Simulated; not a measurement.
Cell and atoms:

```yaml
crystal:
  lattice:
    - [4.26300, 0.00000, 0.00000]
    - [0.00000, 4.26300, 0.00000]
    - [0.00000, 0.00000, 4.26300]
  atoms:
    - { symbol: Co, position: [0.00000, 0.00000, 0.00000] }
    - { symbol: O, position: [0.50000, 0.00000, 0.00000] }
    - { symbol: Co, position: [0.00000, 0.50000, 0.50000] }
    - { symbol: O, position: [0.50000, 0.50000, 0.50000] }
    - { symbol: Co, position: [0.50000, 0.00000, 0.50000] }
    - { symbol: O, position: [0.00000, 0.00000, 0.50000] }
    - { symbol: Co, position: [0.50000, 0.50000, 0.00000] }
    - { symbol: O, position: [0.00000, 0.50000, 0.00000] }
```

What does this file describe?

The stoichiometry is CoO. Symmetry: Fm-3m (No. 225), face-centred cubic lattice. It belongs to the family called rock salt (NaCl type). With Z = 4, the cell contains 4 Co, 4 O. The polyhedra are CoO6 octahedra; they share corners and edges. Around each Co lie six O in an octahedral arrangement at 2.13 Å. The coordination shell of O holds six Co in an octahedral arrangement at 2.13 Å. The bonds build a three-dimensional framework.

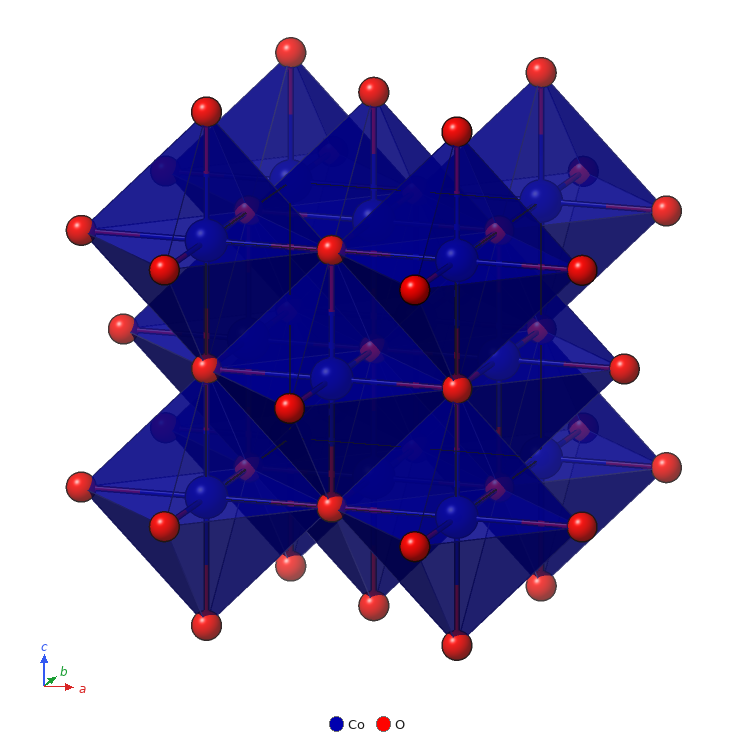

The figure gives a polyhedral picture of the atoms, viewed slightly off an axis. The edges of the conventional unit cell are marked. Some atoms of the next cells are drawn as well.

It goes back to a structure as deposited in the Crystallography Open Database. Earlier steps of the study, as a rule a relaxation of our own, may have changed the cell and positions, so they can lie some per cent off the listed ones. It went into a calculation with the program.

At this level of theory the run's own cell isn't at rest (stretched, at -4 GPa), so its distances can differ from those at equilibrium, the more so the softer the solid.

Cost: a run of the r2SCAN+U single point behind this (2 atoms in its input) took 20 s (wall time) on one thread of Intel Xeon at 2.5 GHz (Skylake/Cascade Lake), with a peak memory of 0.38 GiB. Launch command: `dft run input.yaml --threads 1 --pin off --max-ram 2560MiB --backend cpu --events-out ev --progress --plain --runs-dir out`. The host was shared with other jobs. The program was a development build.
